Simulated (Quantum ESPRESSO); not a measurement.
**AlP under uniaxial strain along [110]**

How do the gap, the valleys and the masses of AlP change under stress along [110]? The cell was relaxed beforehand at this level; its volume lies 3.1 % over that of the starting entry.

Method: DFT PBE, scalar-relativistic, plane waves, PseudoDojo norm-conserving pseudopotentials, table sr-pbe-0.4.1-standard, in Quantum ESPRESSO 7.5.

The database entry behind the starting cell differs from later determinations by our own check (0.1 to 0.3 % short, probably kX units), so it need not match the best structure at ambient conditions.

## (1) The structure

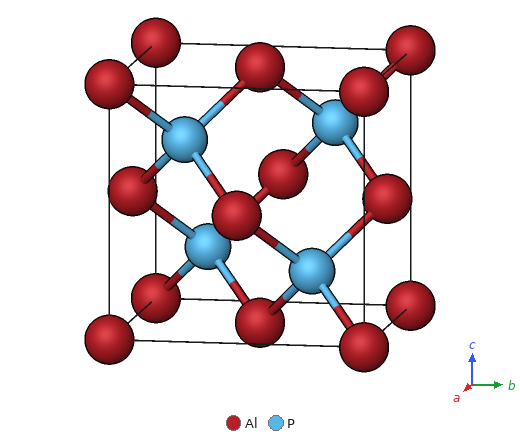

The starting structure, seen slightly off an axis (aluminium red, phosphorus blue). This picture shows the conventional cell, with its axes. Bonds to atoms that aren't drawn are left out. Some periodic images of atoms are drawn too.

## (2) Ground state

The ground state of the cell from which the strained cells are made.

The input, scf.in:

```
&control
   calculation = 'scf'
   prefix = 'x'
   outdir = './tmp'
   pseudo_dir = './pseudo'
   tprnfor = .true.
   tstress = .true.
/
&system
   ibrav = 0
   nat = 2
   ntyp = 2
   ecutwfc = 44.0
   occupations = 'fixed'
   nbnd = 6
/
&electrons
   conv_thr = 1.0d-12
   mixing_beta = 0.7
   electron_maxstep = 100
/
ATOMIC_SPECIES
 Al     26.9815  Al.upf
 P      30.9738  P.upf
CELL_PARAMETERS angstrom
     0.000000000    2.753226799    2.753226799
     2.753226799    0.000000000    2.753226799
     2.753226799    2.753226799    0.000000000
ATOMIC_POSITIONS crystal
 Al     0.000000000   0.000000000   0.000000000
 P      0.750000000   0.750000000   0.750000000
K_POINTS automatic
 8 8 8 0 0 0
```

Started as:

```console
OMP_NUM_THREADS=1 mpirun -n 4 pw.x -nk 4 -in scf.in > scf.out
```

The program printed:

```text
Program PWSCF v.7.5

     This program is part of the open-source Quantum ESPRESSO suite
     for quantum simulation of materials; please cite
         "P. Giannozzi et al., J. Phys.:Condens. Matter 21 395502 (2009);
         "P. Giannozzi et al., J. Phys.:Condens. Matter 29 465901 (2017);
         "P. Giannozzi et al., J. Chem. Phys. 152 154105 (2020);
     in publications or presentations arising from this work. More details at

     Message from routine setup:
[...]
Total force =     0.000000     Total SCF correction =     0.000000

     Computing stress (Cartesian axis) and pressure

          total   stress  (Ry/bohr**3)                   (kbar)     P=        0.02
[...]
-0.00000000   0.00000015   0.00000000           -0.00        0.02        0.00
   0.00000000   0.00000000   0.00000015            0.00        0.00        0.02

     Writing all to output data dir ./tmp/x.save/ :
     XML data file, charge density, pseudopotentials, collected wavefunctions

   JOB DONE.
[key lines of the parts left out:]
!    total energy              =     -18.57755176 Ry
convergence has been achieved in  13 iterations
```

Elapsed: 2.2 s, on 4 MPI ranks of Arm Neoverse V1, shared host; peak memory 0.08 GiB; 8.6 s of CPU time.

Numbers from this step:

```
free energy                  : -252.7605 eV
energy per atom              : -126.3802 eV
volume per atom              : 20.87 Å³
pressure                     : 0.002 GPa
gap on the ground-state mesh : 1.625 eV
```

At this level the gap is 1.63 eV on the k-mesh of the self-consistent run, which can miss the band edges.

## (3) Cell, strain +0 %

The unstrained member of the series.

Changes to scf.in since step 2:

```diff
@@ -13,7 +13,8 @@
    ecutwfc = 44.0
-   occupations = 'fixed'
-   nbnd = 6
+   occupations = 'smearing'
+   smearing = 'gaussian'
+   degauss = 0.001
 /
 &electrons
-   conv_thr = 1.0d-12
+   conv_thr = 1.0d-10
    mixing_beta = 0.7
```

The program printed:

```text
[banner, memory and clock lines left out]
Program PWSCF v.7.5

     Message from routine setup:
     using ibrav=0 with symmetry is DISCOURAGED, use correct ibrav instead

     G-vector sticks info

     bravais-lattice index     =            0
     lattice parameter (alat)  =       7.3579  a.u.
     unit-cell volume          =     281.6778 (a.u.)^3
     number of atoms/cell      =            2
     number of atomic types    =            2
[...]
Total force =     0.000000     Total SCF correction =     0.000000

     Computing stress (Cartesian axis) and pressure

          total   stress  (Ry/bohr**3)                   (kbar)     P=        0.02
   0.00000016  -0.00000000   0.00000000            0.02       -0.00        0.00
  -0.00000000   0.00000016   0.00000000           -0.00        0.02        0.00
   0.00000000   0.00000000   0.00000016            0.00        0.00        0.02

     XML data file, charge density, pseudopotentials, collected wavefunctions
[key lines of the parts left out:]
!    total energy              =     -18.57755176 Ry
the Fermi energy is     5.9307 ev
convergence has been achieved in   8 iterations
```

It took 1.9 s on 4 MPI ranks; peak memory 0.08 GiB.

The pressure is 0.00 GPa.

The run ends at a pressure of 0.00 GPa.

## (4) Band edges, strain +0 %

Central differences along 13 directions give the curvature at each extremum. Two step lengths are used, which the caption names.

The input, bands.in:

```
&control
  verbosity = 'high'
   calculation = 'bands'
   prefix = 'x'
   outdir = './tmp'
   pseudo_dir = './pseudo'
/
&system
  nbnd = 12
   ibrav = 0
   nat = 2
   ntyp = 2
   ecutwfc = 44.0
   occupations = 'smearing'
   smearing = 'gaussian'
   degauss = 0.001
/
&electrons
  diago_full_acc = .true.
  diago_thr_init = 1.0d-9
   conv_thr = 1.0d-10
   mixing_beta = 0.7
   electron_maxstep = 100
/
ATOMIC_SPECIES
 Al     26.9815  Al.upf
 P      30.9738  P.upf
CELL_PARAMETERS angstrom
     0.000000000    2.753226799    2.753226799
     2.753226799    0.000000000    2.753226799
     2.753226799    2.753226799    0.000000000
ATOMIC_POSITIONS crystal
 Al     0.000000000   0.000000000   0.000000000
 P      0.750000000   0.750000000   0.750000000
K_POINTS crystal
 106
   0.000000000 -0.500000000 -0.500000000 1
   0.000000000 -0.482472414 -0.482472414 1
   0.017527586 -0.500000000 -0.482472414 1
   0.017527586 -0.482472414 -0.500000000 1
   0.012393875 -0.487606125 -0.475212250 1
  -0.012393875 -0.487606125 -0.500000000 1
   0.012393875 -0.475212250 -0.487606125 1
  -0.012393875 -0.500000000 -0.487606125 1
      [... 98 more points cut here ...]
```

Started as:

```console
OMP_NUM_THREADS=1 mpirun -n 4 pw.x -nk 4 -in bands.in > bands.out
```

The program printed:

```text
[banner, memory and clock lines left out]
Program PWSCF v.7.5

     Atomic positions and unit cell read from directory:
     ./tmp/x.save/

     Message from routine setup:
     using ibrav=0 with symmetry is DISCOURAGED, use correct ibrav instead

     G-vector sticks info

     bravais-lattice index     =            0
     lattice parameter (alat)  =       7.3579  a.u.
     unit-cell volume          =     281.6778 (a.u.)^3
     number of atoms/cell      =            2
     number of atomic types    =            2
     number of electrons       =         8.00
[...]
16.5074  16.8241  16.8241  17.4454

          k =-0.7071 0.0248 0.0000 (  1370 PWs)   bands (ev):

    -4.3213  -0.4264   2.7256   2.7285   6.4404   7.2942  15.5439  15.6099
    16.3025  16.6986  16.9562  17.5826

          k =-0.7071 0.0000 0.0248 (  1370 PWs)   bands (ev):

    -4.3213  -0.4264   2.7256   2.7285   6.4404   7.2942  15.5439  15.6099
    16.3025  16.6986  16.9562  17.5826

     [... levels at further points cut ...]
          k = 0.0107-0.0107-0.0107 (  1411 PWs)   bands (ev):

    -6.5707   4.7662   4.7888   4.7888   7.8800   9.3157   9.3189   9.3189
    13.5639  13.5639  14.9259  16.9387

     XML data file, pseudopotentials, collected wavefunctions
```

Wall time 5.8 s (4 MPI ranks); peak memory 0.08 GiB; 23 s of CPU time.

Principal masses from central differences at 0.008 and 0.03 1/Å; none where several bands meet, where no mass tensor could be fitted or where the gap at the point is too small for a parabola; 0.04 and 0.08 1/Å away from Γ, extrapolated to zero step, since the plane-wave count jumps with k. Band extrema:

| band | point | k1 | k2 | k3 | valleys in the zone | degeneracy | E - E_VBM (eV) | direct gap there (eV) | m1 (m_e) | m2 (m_e) | m3 (m_e) | DOS mass of one valley (m_e) | conductivity mass (m_e) | non-parabolicity (1/eV) |
| --- | --- | --- | --- | --- | --- | --- | --- | --- | --- | --- | --- | --- | --- | --- |
| conduction | X | 0 | 0.5 | 0.5 | 3 | 1 | 1.625 | 3.677 | 0.252 | 0.252 | 0.809 | 0.372 | 0.327 | - |
| valence | Γ | 0 | 0 | 0 | 1 | 3 | 0 | 3.07 | - | - | - | - | - | - |

The gap is 1.625 eV. Spin–orbit coupling, left out, would remix the top valence bands.

## (5) Cell, strain -0.5 %

The strain along the axis is imposed. The two axes across it are adjusted in a few runs until their stresses vanish, with the ions relaxed where symmetry leaves them free; the last run is shown.

The cell differs from the one that the last finished run ended in (c 3.894 → 3.874 Å).

The input, relax.in:

```
&control
   calculation = 'relax'
   prefix = 'x'
   outdir = './tmp'
   pseudo_dir = './pseudo'
   tprnfor = .true.
   tstress = .true.
   forc_conv_thr = 1.5d-04
   etot_conv_thr = 1.0d-06
   nstep = 40
/
&system
   ibrav = 0
   nat = 2
   ntyp = 2
   ecutwfc = 44.0
   occupations = 'smearing'
   smearing = 'gaussian'
   degauss = 0.001
/
&electrons
   conv_thr = 1.0d-10
   mixing_beta = 0.7
   electron_maxstep = 100
/
&ions
/
ATOMIC_SPECIES
 Al     26.9815  Al.upf
 P      30.9738  P.upf
CELL_PARAMETERS angstrom
    -0.007158390    2.746619055    2.759421559
     2.746619055   -0.007158390    2.759421559
     2.739460665    2.739460665    0.000000000
ATOMIC_POSITIONS crystal
 Al     0.000000000   0.000000000   0.000000000
 P      0.750000000   0.750000000   0.750000000
K_POINTS automatic
 8 8 8 0 0 0
```

Started as:

```console
OMP_NUM_THREADS=1 mpirun -n 4 pw.x -nk 4 -in relax.in > relax.out
```

The program printed:

```text
[banner, memory and clock lines left out]
Program PWSCF v.7.5

     Message from routine setup:
     using ibrav=0 with symmetry is DISCOURAGED, use correct ibrav instead

     G-vector sticks info

     bravais-lattice index     =            0
     lattice parameter (alat)  =       7.3574  a.u.
     unit-cell volume          =     280.9562 (a.u.)^3
     number of atoms/cell      =            2
     number of atomic types    =            2
[...]
bfgs converged in   4 scf cycles and   3 bfgs steps
     (criteria: energy <  1.0E-06 Ry, force <  1.5E-04 Ry/Bohr)

     End of BFGS Geometry Optimization

     Final energy             =     -18.5775214633 Ry

     File ./tmp/x.bfgs deleted, as requested
Begin final coordinates

ATOMIC_POSITIONS (crystal)
Al               0.0003786458        0.0003786458       -0.0003786458
P                0.7496213542        0.7496213542        0.7503786458
End final coordinates

     XML data file, charge density, pseudopotentials, collected wavefunctions
[key lines of the parts left out:]
!    total energy              =     -18.57752146 Ry
the Fermi energy is     5.9763 ev
convergence has been achieved in   5 iterations
```

Wall time 9.6 s (4 MPI ranks); peak memory 0.21 GiB.

No atom moved by 0.005 Å in the relaxation.

With a free strain of +0.02 % and +0.22 %, built into this cell, the stress on the free axes is gone.

## (6) Band edges, strain -0.5 %

The input, bands.in:

```
&control
  verbosity = 'high'
   calculation = 'bands'
   prefix = 'x'
   outdir = './tmp'
   pseudo_dir = './pseudo'
/
&system
  nbnd = 12
   ibrav = 0
   nat = 2
   ntyp = 2
   ecutwfc = 44.0
   occupations = 'smearing'
   smearing = 'gaussian'
   degauss = 0.001
/
&electrons
  diago_full_acc = .true.
  diago_thr_init = 1.0d-9
   conv_thr = 1.0d-10
   mixing_beta = 0.7
   electron_maxstep = 100
/
ATOMIC_SPECIES
 Al     26.9815  Al.upf
 P      30.9738  P.upf
CELL_PARAMETERS angstrom
    -0.007158390    2.746619055    2.759421559
     2.746619055   -0.007158390    2.759421559
     2.739460665    2.739460665    0.000000000
ATOMIC_POSITIONS crystal
 Al     0.000378646   0.000378646  -0.000378646
 P      0.749621354   0.749621354   0.750378646
K_POINTS crystal
 159
   0.000000000  0.500000000  0.500000000 1
  -0.000045572  0.517485520  0.517439948 1
   0.017485520  0.499954428  0.517439948 1
   0.017567023  0.517567023  0.500000000 1
   0.012331906  0.512331906  0.524663811 1
  -0.012396354  0.512396354  0.500000000 1
   0.012389537  0.524785891  0.512331906 1
  -0.012453985  0.499942368  0.512331906 1
      [... 151 more points cut here ...]
```

Started as:

```console
OMP_NUM_THREADS=1 mpirun -n 4 pw.x -nk 4 -in bands.in > bands.out
```

The program printed:

```text
[banner, memory and clock lines left out]
Program PWSCF v.7.5

     Atomic positions and unit cell read from directory:
     ./tmp/x.save/

     Message from routine setup:
     using ibrav=0 with symmetry is DISCOURAGED, use correct ibrav instead

     G-vector sticks info

     bravais-lattice index     =            0
     lattice parameter (alat)  =       7.3574  a.u.
     unit-cell volume          =     280.9562 (a.u.)^3
     number of atoms/cell      =            2
     number of atomic types    =            2
     number of electrons       =         8.00
[...]
16.5757  16.8284  16.8988  17.4725

          k = 0.7088 0.0266-0.0000 (  1366 PWs)   bands (ev):

    -4.2973  -0.4004   2.7338   2.7370   6.4517   7.3037  15.6049  15.6328
    16.3700  16.7099  17.0150  17.6074

          k = 0.7088 0.0018 0.0248 (  1366 PWs)   bands (ev):

    -4.2973  -0.4003   2.7340   2.7371   6.4516   7.3037  15.5434  15.6777
    16.3507  16.7664  16.9992  17.6130

     [... levels at further points cut ...]
          k = 0.0107-0.0107-0.0107 (  1397 PWs)   bands (ev):

    -6.5610   4.7760   4.7984   4.8417   7.9243   9.3111   9.3509   9.3764
    13.5496  13.6326  14.9675  16.9102

     XML data file, pseudopotentials, collected wavefunctions
```

Run time: 7.8 s. Hardware: 4 MPI ranks; peak memory 0.21 GiB; 31 s of CPU time.

Principal masses from central differences at 0.008 and 0.03 1/Å; none where several bands meet, where no mass tensor could be fitted or where the gap at the point is too small for a parabola; 0.04 and 0.08 1/Å away from Γ, extrapolated to zero step, since the plane-wave count jumps with k; none for the valence maximum, since another band lies close below it and the curvature changes within a few kT or between the two step lengths. Band extrema:

| band | point | k1 | k2 | k3 | valleys in the zone | degeneracy | E - E_VBM (eV) | direct gap there (eV) | m1 (m_e) | m2 (m_e) | m3 (m_e) | DOS mass of one valley (m_e) | conductivity mass (m_e) | non-parabolicity (1/eV) |
| --- | --- | --- | --- | --- | --- | --- | --- | --- | --- | --- | --- | --- | --- | --- |
| conduction | X | 0 | 0.5 | 0.5 | 2 | 1 | 1.583 | 3.68 | 0.252 | 0.253 | 0.806 | 0.372 | 0.328 | - |
| conduction | X | 0.5 | 0.5 | 0 | 1 | 1 | 1.606 | 3.639 | 0.235 | 0.268 | 0.805 | 0.37 | 0.325 | - |
| valence | Γ | 0 | 0 | 0 | 1 | 1 | 0 | 3.061 | - | - | - | - | - | - |

The gap is 1.583 eV, -42 meV against the first member of the series.

## (7) Cell, strain +0.5 %

The cell differs from the one that the last finished run ended in (c 3.874 → 3.913 Å, α 60.2 → 59.8°, β 60.2 → 59.8°).

Changes to relax.in since step 5:

```diff
@@ -31,5 +31,5 @@
 CELL_PARAMETERS angstrom
-    -0.007158390    2.746619055    2.759421559
-     2.746619055   -0.007158390    2.759421559
-     2.739460665    2.739460665    0.000000000
+     0.007158390    2.759834543    2.747032039
+     2.759834543    0.007158390    2.747032039
+     2.766992933    2.766992933    0.000000000
 ATOMIC_POSITIONS crystal
```

Started as:

```console
OMP_NUM_THREADS=1 mpirun -n 4 pw.x -nk 4 -in relax.in > relax.out
```

The program printed:

```text
[banner, memory and clock lines left out]
Program PWSCF v.7.5

     Message from routine setup:
     using ibrav=0 with symmetry is DISCOURAGED, use correct ibrav instead

     G-vector sticks info

     bravais-lattice index     =            0
     lattice parameter (alat)  =       7.3585  a.u.
     unit-cell volume          =     282.3927 (a.u.)^3
     number of atoms/cell      =            2
     number of atomic types    =            2
[...]
bfgs converged in   4 scf cycles and   3 bfgs steps
     (criteria: energy <  1.0E-06 Ry, force <  1.5E-04 Ry/Bohr)

     End of BFGS Geometry Optimization

     Final energy             =     -18.5775224277 Ry

     File ./tmp/x.bfgs deleted, as requested
Begin final coordinates

ATOMIC_POSITIONS (crystal)
Al              -0.0003759706       -0.0003759706        0.0003759706
P                0.7503759706        0.7503759706        0.7496240294
End final coordinates

     XML data file, charge density, pseudopotentials, collected wavefunctions
[key lines of the parts left out:]
!    total energy              =     -18.57752243 Ry
the Fermi energy is     5.9218 ev
convergence has been achieved in   5 iterations
```

Elapsed: 9.4 s, on 4 MPI ranks; peak memory 0.21 GiB.

No atom moved by 0.005 Å in the relaxation.

With a free strain of -0.02 % and -0.22 %, built into this cell, the stress on the free axes is gone.

## (8) Band edges, strain +0.5 %

The input, bands.in:

```
&control
  verbosity = 'high'
   calculation = 'bands'
   prefix = 'x'
   outdir = './tmp'
   pseudo_dir = './pseudo'
/
&system
  nbnd = 12
   ibrav = 0
   nat = 2
   ntyp = 2
   ecutwfc = 44.0
   occupations = 'smearing'
   smearing = 'gaussian'
   degauss = 0.001
/
&electrons
  diago_full_acc = .true.
  diago_thr_init = 1.0d-9
   conv_thr = 1.0d-10
   mixing_beta = 0.7
   electron_maxstep = 100
/
ATOMIC_SPECIES
 Al     26.9815  Al.upf
 P      30.9738  P.upf
CELL_PARAMETERS angstrom
     0.007158390    2.759834543    2.747032039
     2.759834543    0.007158390    2.747032039
     2.766992933    2.766992933    0.000000000
ATOMIC_POSITIONS crystal
 Al    -0.000375971  -0.000375971   0.000375971
 P      0.750375971   0.750375971   0.749624029
K_POINTS crystal
 159
   0.000000000  0.500000000  0.500000000 1
   0.000045572  0.517569652  0.517615224 1
   0.017569652  0.500045572  0.517615224 1
   0.017488149  0.517488149  0.500000000 1
   0.012455844  0.512455844  0.524911689 1
  -0.012391396  0.512391396  0.500000000 1
   0.012398213  0.524789609  0.512455844 1
  -0.012333765  0.500057632  0.512455844 1
      [... 151 more points cut here ...]
```

Started as:

```console
OMP_NUM_THREADS=1 mpirun -n 4 pw.x -nk 4 -in bands.in > bands.out
```

The program printed:

```text
[banner, memory and clock lines left out]
Program PWSCF v.7.5

     Atomic positions and unit cell read from directory:
     ./tmp/x.save/

     Message from routine setup:
     using ibrav=0 with symmetry is DISCOURAGED, use correct ibrav instead

     G-vector sticks info

     bravais-lattice index     =            0
     lattice parameter (alat)  =       7.3585  a.u.
     unit-cell volume          =     282.3927 (a.u.)^3
     number of atoms/cell      =            2
     number of atomic types    =            2
     number of electrons       =         8.00
[...]
16.4422  16.7481  16.8220  17.4198

          k = 0.7055 0.0230-0.0000 (  1380 PWs)   bands (ev):

    -4.3447  -0.4519   2.7176   2.7208   6.4294   7.2851  15.4558  15.5974
    16.2440  16.6904  16.8940  17.5580

          k = 0.7055-0.0018 0.0248 (  1374 PWs)   bands (ev):

    -4.3447  -0.4520   2.7177   2.7205   6.4295   7.2851  15.5308  15.5399
    16.2578  16.6297  16.9191  17.5524

     [... levels at further points cut ...]
          k = 0.0107-0.0107-0.0107 (  1409 PWs)   bands (ev):

    -6.5801   4.7378   4.7562   4.7792   7.8331   9.2631   9.2885   9.3227
    13.4967  13.5777  14.8852  16.8718

     XML data file, pseudopotentials, collected wavefunctions
```

Elapsed: 9.5 s, on 4 MPI ranks; peak memory 0.21 GiB; 38 s of CPU time.

Principal masses from central differences at 0.008 and 0.03 1/Å; none where several bands meet, where no mass tensor could be fitted or where the gap at the point is too small for a parabola; 0.04 and 0.08 1/Å away from Γ, extrapolated to zero step, since the plane-wave count jumps with k. Band extrema:

| band | point | k1 | k2 | k3 | valleys in the zone | degeneracy | E - E_VBM (eV) | direct gap there (eV) | m1 (m_e) | m2 (m_e) | m3 (m_e) | DOS mass of one valley (m_e) | conductivity mass (m_e) | non-parabolicity (1/eV) |
| --- | --- | --- | --- | --- | --- | --- | --- | --- | --- | --- | --- | --- | --- | --- |
| conduction | X | 0 | 0.5 | 0.5 | 2 | 1 | 1.623 | 3.674 | 0.251 | 0.252 | 0.81 | 0.372 | 0.327 | - |
| conduction | X | 0.5 | 0.5 | 0 | 1 | 1 | 1.598 | 3.65 | 0.238 | 0.272 | 0.811 | 0.375 | 0.33 | - |
| valence | Γ | 0 | 0 | 0 | 1 | 2 | 0 | 3.033 | - | - | - | - | - | - |

The gap is 1.598 eV, -27 meV against the first member of the series.

(Continued in part 2 of 3.)

[Launcher and loader lines and one remark on files are left out of these logs.]

[Logs are printed without paths, hosts, clocks, repeated set-up lines and the standing remarks that a program may print on its own settings, such as how far it seeks lower states.]

[Hosts, paths, dates, database ids (printed as entryN), source tags and the programs' standing remarks are cut or masked in the printed files.]
